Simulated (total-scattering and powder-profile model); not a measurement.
# Peak width and particle size: CsCdBr₃

CsCdBr₃, hexagonal, space group P6₃/mmc (No. 194), with a = 7.861 Å and c = 6.726 Å. The scattering of neutrons by spheres cut from this crystal, 1, 2 and 3.6 nm across, was summed over all pairs of atoms (Debye's formula). The particles keep the crystal's positions; real surfaces would relax.

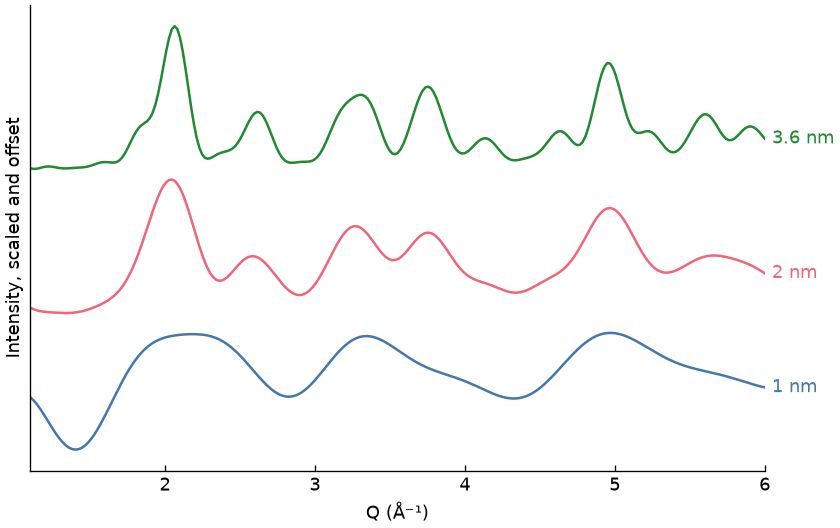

The strongest peak of the largest particle stands at 2.06 Å⁻¹. Its width at half height, counted from the valleys beside it, shrinks from 0.35 Å⁻¹ at 2 nm to 0.21 Å⁻¹ at 3.6 nm. A sphere of diameter D gives peaks about 7/D wide, 0.19 Å⁻¹ for 3.6 nm. The smallest particle has only 19 atoms, the largest 671. With so few, the lines of the crystal become broad humps. Cut out around one atom, the smallest sphere doesn't have the crystal's composition either: it holds 1 Cs, 6 Cd and 12 Br atoms.

Values given without a source come from calculations.

Measured cost of a run of the study that this comes from (pymatgen, X-ray powder pattern, CsCdBr3): 1.5 s on 1 thread of Arm Neoverse V1, shared host.
